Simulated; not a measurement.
# LaTaN2O (C2/m): the dielectric response by several routes

Wanted: ε∞ of LaTaN2O (C2/m) from perturbation theory, a sum over states and the RPA step of G0W0, with cost.

Method: linear response on LDA, plane waves, PAW.

### 1. The structure

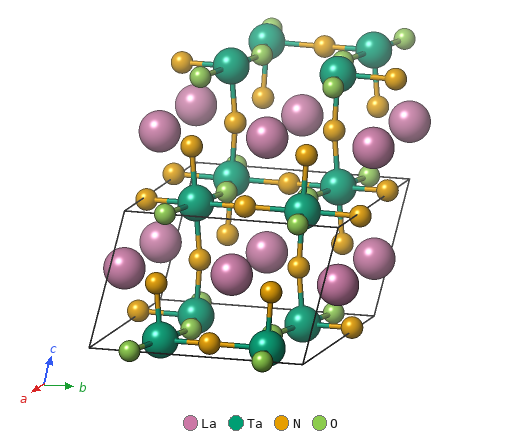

The cell as given, slightly off an axis (lanthanum pink, tantalum teal, nitrogen orange, oxygen green). 1×1×2 cells are drawn. This picture shows the conventional cell, with its axes. Some periodic images of atoms are drawn too.

As a file:

```
La Ta N O
1.0
     3.98345   -4.03540    0.00000
     3.98345    4.03540    0.00000
    -3.95767    0.00000    4.15007
La Ta N O
2 2 4 2
Cartesian
  -0.0179 0.0000 2.1037
  4.0271 0.0000 2.0464
  1.9917 2.0177 0.0000
  1.9917 -2.0177 0.0000
  2.0046 2.1694 2.0750
  2.4690 0.0000 0.1306
  2.0046 -2.1694 2.0750
  1.5402 0.0000 4.0194
  3.9835 -2.5092 0.0000
  3.9835 2.5092 0.0000
```

The cell and positions are those that the Materials Project relaxed with its own functionals (PBE, PBE+U or r2SCAN), kept fixed. Spin-orbit coupling is left out unless a step names it. The default PAW set here is soft_2. Its files were made with PBE.

### 2. Response to a homogeneous field

ε∞ sets how strongly the crystal screens. Perturbation theory gives it with local fields and without a sum over empty bands.

This step: dielectric response by perturbation theory, LDA, plane waves, PAW.

File input.yaml:

```yaml
crystal:
  lattice:
    - [3.983451, -4.035399, 0.0]
    - [3.983451, 4.035399, 0.0]
    - [-3.95767, 0.0, 4.150066]
  atoms:
    - { symbol: La, position: [0.249566, 0.249566, 0.506906] }
    - { symbol: La, position: [0.750434, 0.750434, 0.493094] }
    - { symbol: Ta, position: [0.0, 0.5, 0.0] }
    - { symbol: Ta, position: [0.5, 0.0, 0.0] }
    - { symbol: "N", position: [0.2312, 0.7688, 0.5] }
    - { symbol: "N", position: [0.325549, 0.325549, 0.031479] }
    - { symbol: "N", position: [0.7688, 0.2312, 0.5] }
    - { symbol: "N", position: [0.674451, 0.674451, 0.968521] }
    - { symbol: O, position: [0.810894, 0.189106, 0.0] }
    - { symbol: O, position: [0.189106, 0.810894, 0.0] }
kpoints:
  mp_grid: { grid: [4, 4, 6] }
hamiltonian:
  xc: lda
scf:
  occupations: { method: fixed }
dielectric: {}
```

Started as:

```sh
dft run input.yaml --threads 3 --pin off --max-ram 92160MiB --backend cuda --events-out ev --progress --plain --runs-dir out --devices 1 --max-vram 13GiB
```

Numbers of over 12 decimals in the logs are rounded to 6 here.

The log of the run:

```text
GPUs: using 1 of 1 available (devices: 1).
Engine: dft, x86_64-unknown-linux-gnu
Pseudopotentials: kind: paw
Pseudopotential: La, paw, valence charge 11, recommended cutoff 420 eV (normal), La.paw
Pseudopotential: Ta, paw, valence charge 13, recommended cutoff 420 eV (normal), Ta.paw
Pseudopotential: N, paw, valence charge 5, recommended cutoff 420 eV (normal), N.paw
Pseudopotential: O, paw, valence charge 6, recommended cutoff 420 eV (normal), O.paw
Functional definition: SPW92
  exchange = slater_x
  correlation = pw_c
device memory: the entry about to start is reckoned to put 2.9 GiB on a device that reports 52.5 GiB free (of which the cap on the GPU budget leaves the run 13.0 GiB)
GPU FFT provider: cuFFT
GPU libraries: cuBLAS 13.8.2, cuFFT 12.4.0, cuSOLVER 12.3.4
Crystal: 10 atoms, lattice volume = 133.423 Å³
Basis set: ecut = 420 eV, 2631 PW (Γ), exchange–correlation on 80×80×80 points (8 copies of the dense FFT grid, shifted against one another)
Bands: 50, of which v1, the nominal top of the filled ones, is band 40 counted from 1 (39 counted from 0)
Symmetry: 4 space group operations
k-points: 52 of 96 (irreducible under 1 space group operation, time reversal used)
Non-local potential: La, projectors of the file, l = 0: 3, l = 1: 2, l = 2: 2, l = 3: 3
Non-local potential: Ta, projectors of the file, l = 0: 3, l = 1: 2, l = 2: 2, l = 3: 1
Non-local potential: N, projectors of the file, l = 0: 2, l = 1: 2, l = 2: 1
Non-local potential: O, projectors of the file, l = 0: 2, l = 1: 2, l = 2: 1
PAW form: soft (Blöchl's): semilocal exchange-correlation on the pseudo side does not see the compensation charge
PAW frozen core: La, regenerated for the run's functional, and the local potential with it (the file was generated under x = pbe(κ = 0.804, μ = 0.219515), c = pbe(β = 0.066725))
PAW frozen core: Ta, regenerated for the run's functional, and the local potential with it (the file was generated under x = pbe(κ = 0.804, μ = 0.219515), c = pbe(β = 0.066725))
PAW frozen core: N, regenerated for the run's functional, and the local potential with it (the file was generated under x = pbe(κ = 0.804, μ = 0.219515), c = pbe(β = 0.066725))
PAW frozen core: O, regenerated for the run's functional, and the local potential with it (the file was generated under x = pbe(κ = 0.804, μ = 0.219515), c = pbe(β = 0.066725))
PAW one-centre angular grid: La, 590 points (default); XC on 64 Gauss nodes
PAW one-centre angular grid: Ta, 590 points (default); XC on 64 Gauss nodes
PAW one-centre angular grid: N, 110 points (default); XC on 64 Gauss nodes
PAW one-centre angular grid: O, 110 points (default); XC on 64 Gauss nodes
Initial density: superposition of atomic densities (neutral atoms: chi_scale 0, normalization atom), corrected by the library's trained network
Initial wavefunctions: pseudopotential atomic-orbital guess
GPU buffer pool allocated for 64000 grid points (all kernels)
GPU transforms: local potential and band sums: pruned to the plane-wave sphere, on 40×40×40
Functional: x = slater, c = lda
SCF iter   1: F=—  HF=-34139.042496 eV  |F-HF|=—  |Δ(HF+E_count)|=         —  Δρ=1.37e-2  dr2=2.42e-1  ethr=1.77e-3  ⟨swp⟩=4.0  Hψ=9125  notcnv=0  defer=387
preconditioner: auto → Resta (q_TF=auto, 2.505 Å⁻¹)  ε∞=6.6  [insulator: Δε(μ)=0.471 eV  Ē_g=10.561 eV  n_scr=26 (ndim 8)  ℏωp=24.9 eV  f_vac=0.000  ε∞_Penn≈6.6]
SCF iter   2: F=—  HF=-34138.993820 eV  |F-HF|=—  |Δ(HF+E_count)|=   4.87e-2  Δρ=4.84e-3  dr2=1.49e-2  ethr=3.03e-4  ⟨swp⟩=2.8  Hψ=4803  notcnv=0  defer=404
SCF iter   3: F=—  HF=-34138.990645 eV  |F-HF|=—  |Δ(HF+E_count)|=   3.17e-3  Δρ=2.15e-3  dr2=2.98e-3  ethr=1.86e-5  ⟨swp⟩=2.9  Hψ=4081  notcnv=0  defer=416
SCF iter   4: F=—  HF=-34138.990074 eV  |F-HF|=—  |Δ(HF+E_count)|=   5.70e-4  Δρ=3.85e-4  dr2=1.41e-4  ethr=3.73e-6  ⟨swp⟩=3.0  Hψ=4384  notcnv=0  defer=416
SCF iter   5: F=—  HF=-34138.990001 eV  |F-HF|=—  |Δ(HF+E_count)|=   7.30e-5  Δρ=1.68e-4  dr2=3.70e-5  ethr=1.76e-7  ⟨swp⟩=2.0  Hψ=4059  notcnv=0  defer=416
SCF iter   6: F=—  HF=-34138.989994 eV  |F-HF|=—  |Δ(HF+E_count)|=   7.19e-6  Δρ=4.05e-5  dr2=2.05e-6  ethr=4.62e-8  ⟨swp⟩=2.0  Hψ=3490  notcnv=0  defer=405
SCF iter   7: F=—  HF=-34138.990011 eV  |F-HF|=—  |Δ(HF+E_count)|=   1.70e-5  Δρ=1.05e-5  dr2=1.65e-7  ethr=2.57e-9  ⟨swp⟩=2.0  Hψ=3630  notcnv=0  defer=385
SCF iter   8: F=—  HF=-34138.990011 eV  |F-HF|=—  |Δ(HF+E_count)|=   3.36e-9  Δρ=3.53e-6  dr2=1.74e-8  ethr=2.06e-10  ⟨swp⟩=2.1  Hψ=4139  notcnv=0  defer=385
SCF iter   9: F=—  HF=-34138.990011 eV  |F-HF|=—  |Δ(HF+E_count)|=  6.18e-10  Δρ=2.91e-6  dr2=1.33e-8  ethr=2.18e-11  ⟨swp⟩=2.0  Hψ=3817  notcnv=0  defer=385
SCF iter  10: F=—  HF=-34138.990011 eV  |F-HF|=—  |Δ(HF+E_count)|=   2.60e-9  Δρ=3.48e-7  dr2=1.46e-10  ethr=1.66e-11  ⟨swp⟩=2.0  Hψ=3465  notcnv=0  defer=385
SCF iter  11: F=-34138.990011 eV  HF=-34138.990011 eV  |F-HF|=3.64e-11  |Δ(HF+E_count)|=  2.18e-11  Δρ=1.73e-7  dr2=4.08e-11  ethr=1.00e-12  ⟨swp⟩=15.5  Hψ=12198  notcnv=0
SCF 1 converged in 11 iterations: F = -34138.990011 eV  dr2 = 4.08e-11
  greatest PAW one-centre occupation: 1.000 electrons in one spin orbital (limit 2), on the Ta atom at site 3 (counted from 0), in its partial waves of l = 0
the response reads at least the filled bands of the reference SCF and the lowest empty band at each k-point, and that SCF's band table does not vouch for those bands. The notice of the band table in this run's record says why
device memory: the entry about to start is reckoned to put 0.8 GiB on a device that reports 53.9 GiB free (of which the cap on the GPU budget leaves the run 12.9 GiB)
NSCF: frozen V_eff on 1 k-points
device memory: the entry about to start is reckoned to put 0.8 GiB on a device that reports 53.8 GiB free (of which the cap on the GPU budget leaves the run 12.9 GiB)
NSCF: frozen V_eff on 1 k-points
device memory: the entry about to start is reckoned to put 0.8 GiB on a device that reports 53.5 GiB free (of which the cap on the GPU budget leaves the run 12.9 GiB)
NSCF: frozen V_eff on 1 k-points
device memory: the entry about to start is reckoned to put 0.8 GiB on a device that reports 53.5 GiB free (of which the cap on the GPU budget leaves the run 12.9 GiB)
NSCF: frozen V_eff on 1 k-points
device memory: the entry about to start is reckoned to put 0.1 GiB (of the 0.2 GiB reckoned in all, the device holds 0.1 GiB already) on a device that reports 53.4 GiB free (of which the cap on the GPU budget leaves the run 12.9 GiB)
device memory: the entry about to start is reckoned to put 2.3 GiB (of the 2.4 GiB reckoned in all, the device holds 0.1 GiB already) on a device that reports 53.5 GiB free (of which the cap on the GPU budget leaves the run 12.9 GiB)
DFPT response loops at Γ: preconditioner auto → Resta (q_TF=auto, 2.505 Å⁻¹)  ε∞=10.1 (no band partly filled); β = 1.00, the filter's whole step (`scf.mixing.beta` (0.50) is not read by the response loops at its default; to damp them type it under 1.00, their step now; it binds the ground state too); Broyden in place of MSR1
── the response to a field inside a basis, on 8×8×10 k-points: an SCF that follows is theirs, and a resumed run solves both again ──
device memory: the entry about to start is reckoned to put 1.0 GiB on a device that reports 62.9 GiB free (of which the cap on the GPU budget leaves the run 12.9 GiB)
GPU FFT provider: cuFFT
GPU libraries: cuBLAS 13.8.2, cuFFT 12.4.0, cuSOLVER 12.3.4
Bands: 41, of which v1, the nominal top of the filled ones, is band 40 counted from 1 (39 counted from 0)
k-points: 180
Initial density: handed on by an earlier stage of this run
Initial wavefunctions: pseudopotential atomic-orbital guess (no wavefunctions were taken with the density)
GPU buffer pool allocated for 64000 grid points (all kernels)
GPU transforms: band sums: pruned to the plane-wave sphere, on 40×40×40
Eigensolver: Dense (180 Hₖ)
SCF iter   1: F=—  HF=-34138.883014 eV  |F-HF|=—  |Δ(HF+E_count)|=         —  Δρ=4.72e-4  dr2=9.74e-5  ethr=1.00e-1
preconditioner: auto → Resta (q_TF=auto, 2.505 Å⁻¹)  ε∞=7.9  [insulator: Δε(μ)=0.703 eV  Ē_g=9.484 eV  n_scr=26 (ndim 8)  ℏωp=24.9 eV  f_vac=0.000  ε∞_Penn≈7.9]
SCF iter   2: F=—  HF=-34138.883025 eV  |F-HF|=—  |Δ(HF+E_count)|=   1.15e-5  Δρ=2.59e-4  dr2=3.26e-5  ethr=1.22e-7
SCF iter   3: F=—  HF=-34138.883033 eV  |F-HF|=—  |Δ(HF+E_count)|=   7.95e-6  Δρ=9.70e-5  dr2=9.65e-6  ethr=4.07e-8
SCF iter   4: F=—  HF=-34138.883031 eV  |F-HF|=—  |Δ(HF+E_count)|=   1.88e-6  Δρ=1.33e-5  dr2=1.80e-7  ethr=1.21e-8
SCF iter   5: F=-34138.883031 eV  HF=-34138.883031 eV  |F-HF|=6.15e-9  |Δ(HF+E_count)|=   1.94e-8  Δρ=4.46e-6  dr2=2.39e-8  ethr=2.25e-10
SCF 1 converged in 5 iterations: F = -34138.883031 eV  dr2 = 2.39e-8
device memory: the entry about to start is reckoned to put 0.1 GiB (of the 0.8 GiB reckoned in all, the device holds 0.7 GiB already) on a device that reports 61.7 GiB free (of which the cap on the GPU budget leaves the run 12.4 GiB)
device memory: the entry about to start is reckoned to put 5.8 GiB on a device that reports 65.4 GiB free (of which the cap on the GPU budget leaves the run 12.7 GiB)
DFPT response loops at Γ: preconditioner auto → Resta (q_TF=auto, 2.505 Å⁻¹)  ε∞=9.2 (no band partly filled); β = 1.00, the filter's whole step (`scf.mixing.beta` (0.50) is not read by the response loops at its default; to damp them type it under 1.00, their step now; it binds the ground state too); Broyden in place of MSR1
SCF converged after 11 iterations
Free energy (F): -34138.990011 eV
Harris-Foulkes:  -34138.990011 eV  (|F-HF|=3.64e-11)
Internal energy: -34138.990011 eV  (E = F + TS)
E sigma→0 (E₀):  -34138.990011 eV
Fermi energy:    13.281649 eV
--- Per-component energies (eV) ---
  E_band       = -227.284519
  E_kinetic    = 1975.616829
  E_local      = -3259.394187  (includes V_loc(G=0)·N_el)
  E_nonlocal   = 526.747850
  E_hartree    = 1123.490234
  E_xc         = -1092.681153
  E_vxc        = -1192.626027  (∫ρ·V_xc dr)
  E_paw        = -27552.298386  (= ΣΔE_a)
  E_vpaw       = -524.615290  (= ΣTr[D̂ρ^β])
  E_aug_tail   = 0.005768  (compensation charges beyond the density's cutoff)
  E_ewald      = -5862.154222
  E_core_change = 1.677257  (= ΣΔE_core)
  E_smearing   = -0.000000  (= −TS)
  E_closure    = 0.000000  (closes the sum)
  Σ components = -34138.990011   (vs F -34138.990011, Δ=0.00e0)
--- Band table (eV; the first three rows and the last of 52) ---
  k-point 0: bands = [... 36 lower, 12.4332, 12.7272, 12.8754, 13.2816, 14.0568, 14.1735, 14.1799, 15.3023, ... 6 higher]
  k-point 1: bands = [... 36 lower, 12.4050, 12.4238, 12.6347, 12.8875, 14.1976, 14.7070, 14.7458, 15.5075, ... 6 higher]
  k-point 2: bands = [... 36 lower, 11.9549, 12.0156, 12.4028, 12.7736, 14.2640, 15.5665, 15.7141, 15.9480, ... 6 higher]
  k-point 51: bands = [... 36 lower, 11.1117, 13.0591, 13.1064, 13.2370, 14.0071, 15.7372, 15.8333, 16.2313, ... 6 higher]
--- Dielectric response (ions clamped): 3 representative field directions + reference, inside a basis on a mesh of 640 k-points (Σ response iterations 15) ---
  ε∞ (high-frequency dielectric tensor):
        8.537587     0.000000     0.199148
        0.000000    14.421359    -0.000000
        0.199148    -0.000000    13.790547
  Born effective charges Z* (e; rows j = field, columns β = displacement):
    site 0:
         4.63372    0.00000    0.16269
         0.00000    3.71720    0.00000
         0.15113   -0.00000    4.23704
    site 1:
         4.63372    0.00000    0.16269
         0.00000    3.71720    0.00000
         0.15113   -0.00000    4.23704
    site 2:
         6.69042    0.17132    0.14935
        -1.46118   11.43127   -0.27966
         0.16572    0.37723   10.86947
    site 3:
         6.69042   -0.17132    0.14935
         1.46118   11.43127    0.27966
         0.16572   -0.37723   10.86947
    site 4:
        -3.04122   -0.00000    0.00655
        -0.00000   -4.14080   -0.00000
        -0.13076    0.00000   -7.98143
    site 5:
        -2.90734   -0.00000   -0.31364
        -0.00000   -8.51410    0.00000
        -0.16737    0.00000   -4.12524
    site 6:
        -3.04122   -0.00000    0.00655
        -0.00000   -4.14080   -0.00000
        -0.13076    0.00000   -7.98143
    site 7:
        -2.90734   -0.00000   -0.31364
        -0.00000   -8.51410    0.00000
        -0.16737    0.00000   -4.12524
    site 8:
        -5.37557   -0.00000   -0.00495
         0.00000   -2.49358   -0.00000
        -0.01872    0.00000   -2.99985
    site 9:
        -5.37557   -0.00000   -0.00495
         0.00000   -2.49358   -0.00000
        -0.01872    0.00000   -2.99985
  Z* charge neutrality: 1.618e-2 e pre-enforcement
  solved inside a basis spanned on kpoints, on 8×8×10 k-points transformed towards the longest dipole: ε∞ is read to err by 7.5e-2, Z* by 7.6e-2 e (field_mesh: kpoints solves on kpoints); Z* is corrected for what the basis lacks
```

Elapsed: 1.8 min, on 1 × NVIDIA H100 80GB HBM3 (shared by 6 runs) with 3 threads of AMD EPYC 7R13 (Zen 3), shared host; peak memory 5.7 GiB; 2.9 min of CPU time.

In the SCF lines HF is the Harris–Foulkes energy and dr2 the Hartree energy of the density residual, in eV; the loop may stop once dr2 is under the threshold and the program's other checks hold. Hψ counts applications of the Hamiltonian.

Numbers from this step:

* stated error of ε∞: 0.075

One over ε∞ averages 0.09, well under the quarter of exact exchange in PBE0, which by this rule of thumb may open the gap too far.

High-frequency dielectric tensor:

```
 8.54  0.00  0.20
 0.00 14.42  0.00
 0.20  0.00 13.79
```

Born effective charge (e), principal values of the symmetric part by kind of site:

```
atom  atoms with these values    low  middle   high   mean
 La1                        2   3.72    4.18   4.69   4.20
 Ta3                        2   6.60   10.87  11.52   9.66
  N5                        2  -7.98   -4.14  -3.04  -5.05
  N6                        2  -8.51   -4.17  -2.86  -5.18
  O9                        2  -5.38   -3.00  -2.49  -3.62
```

In full for O9:

```
-5.38  0.00  0.00
 0.00 -2.49  0.00
-0.02  0.00 -3.00
```

### 3. Independent-particle spectrum

The independent-particle spectrum shows where the oscillator strength lies, before excitons and local fields.

This step: independent-particle optics on LDA, plane waves, PAW.

input.yaml, as its differences from that of step 2:

```diff
@@ -17,3 +17,3 @@
 kpoints:
-  mp_grid: { grid: [4, 4, 6] }
+  mp_grid: { grid: [6, 6, 6] }
 hamiltonian:
@@ -22,2 +22,4 @@
   occupations: { method: fixed }
-dielectric: {}
+  n_extra_bands: 91
+output:
+  optics: { e_range: [0, 25], de: 0.1, sigma: 0.2 }
```

The log of the run:

```text
[...]
GPUs: using 1 of 1 available (devices: 1).
[...]
GPU FFT provider: cuFFT
GPU libraries: cuBLAS 13.8.2, cuFFT 12.4.0, cuSOLVER 12.3.4
Crystal: 10 atoms, lattice volume = 133.423 Å³
Basis set: ecut = 420 eV, 2631 PW (Γ)
Bands: 131, of which v1, the nominal top of the filled ones, is band 40 counted from 1 (39 counted from 0)
Symmetry: 4 space group operations
[...]
k-points: 68 of 216
[...]
GPU buffer pool allocated for 64000 grid points (all kernels)
[...]
SCF iter   1: F=—  HF=-34139.044728 eV  |F-HF|=—  |Δ(HF+E_count)|=         —  Δρ=1.37e-2  dr2=2.41e-1  ethr=1.77e-3  ⟨swp⟩=4.0  Hψ=29951  notcnv=0  defer=5948
[...]
SCF iter  11: F=-34138.992316 eV  HF=-34138.992316 eV  |F-HF|=7.28e-12  |Δ(HF+E_count)|=  1.46e-11  Δρ=4.91e-8  dr2=2.15e-12  ethr=1.00e-12  ⟨swp⟩=12.0  Hψ=64040  notcnv=0
SCF 1 converged in 11 iterations: F = -34138.992316 eV  dr2 = 2.15e-12
[...]
Optics k sum: 0 of 68 k-points
Optics k sum: 4 of 68 k-points
[...]
Optics k sum: 68 of 68 k-points
[...]
SCF converged after 11 iterations
Free energy (F): -34138.992316 eV
[...]
Internal energy: -34138.992316 eV  (E = F + TS)
E sigma→0 (E₀):  -34138.992316 eV
Fermi energy:    13.281412 eV
[...]
--- Band table (eV; the first three rows and the last of 68) ---
  k-point 0: bands = [... 36 lower, 12.4332, 12.7262, 12.8752, 13.2814, 14.0571, 14.1738, 14.1806, 15.3023, ... 87 higher]
  k-point 1: bands = [... 36 lower, 12.4045, 12.4232, 12.6344, 12.8870, 14.1983, 14.7073, 14.7460, 15.5075, ... 87 higher]
  k-point 2: bands = [... 36 lower, 11.9544, 12.0156, 12.4023, 12.7732, 14.2647, 15.5666, 15.7142, 15.9481, ... 87 higher]
  k-point 67: bands = [... 36 lower, 11.1110, 13.0588, 13.1063, 13.2367, 14.0073, 15.7373, 15.8336, 16.2312, ... 87 higher]
```

The job ended after 4.5 min (1 × NVIDIA H100 80GB HBM3 (shared by 6 runs) with 3 threads; peak memory 4.8 GiB; 8.8 min of CPU time).

This step gave:

* ε∞ without local fields (xx, yy, zz): 8.870, 14.98, 14.28
* electrons in the f-sum (xx, yy, zz): 66.61, 66.36, 66.44
* bands in the explicit sum (the static value is completed to all bands): 131

The sum gives ε∞ = 8.87, 14.98 and 14.28 without local fields.

The ε₂ has structure finer than the step of the table below, so its rows give means over 2 eV, whole bins alone (the curve runs from 0 to 25 eV). Peaks (eV: height): xx 4.2: 9.51, 7.1: 9.57; yy 3.7: 11.7, 7.4: 6.70, 8.6: 7.07, 20.9: 3.06; zz 3.4: 13.1, 7.9: 9.61, 21.8: 3.25.

Independent particles, no local fields, Gaussian width 0.2 eV. Table of ε₂ by photon energy; means over each step:

| photon energy (eV) | xx | yy | zz |
| --- | --- | --- | --- |
| 2 | 2.07 | 8.45 | 8.95 |
| 4 | 7.23 | 10.0 | 9.29 |
| 6 | 7.36 | 5.47 | 5.85 |
| 8 | 7.03 | 6.27 | 7.92 |
| 10 | 3.51 | 4.00 | 4.28 |
| 12 | 2.15 | 1.55 | 1.79 |
| 14 | 1.67 | 1.50 | 1.27 |
| 16 | 1.89 | 1.54 | 1.51 |
| 18 | 2.27 | 2.21 | 1.69 |
| 20 | 2.13 | 2.53 | 1.77 |
| 22 | 2.07 | 2.05 | 2.46 |
| 24 | 0.657 | 0.617 | 0.746 |

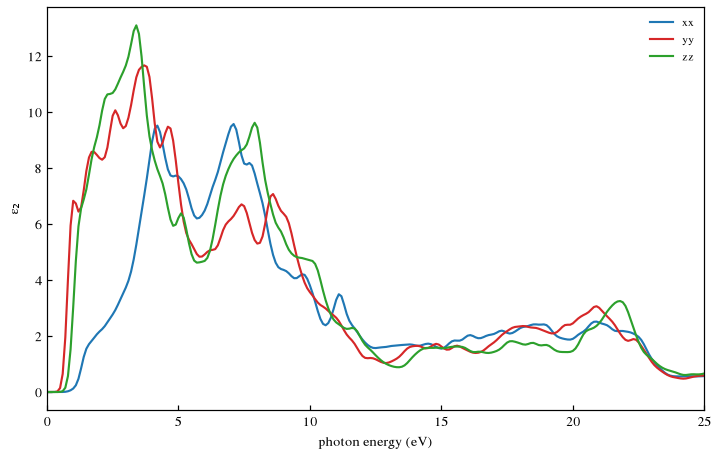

ε₂ against photon energy.

(Part 1 of 2 ends here.)

[Paths, hosts, dates, memory and timing lines, banners, echoed tables and standing remarks are left out of the program output.]

[Logs are printed without paths, hosts, clocks, repeated set-up lines and the standing remarks that a program may print on its own settings, such as how far it seeks lower states.]

[Runs of the session that timed out or met a known fault of the program may be left out.]

[Cells called generated may have been cut or substituted from an entry of the Crystallography Open Database or the Materials Project.]

[Hosts, paths, dates, database ids (printed as entryN), source tags and the programs' standing remarks are cut or masked in the printed files.]
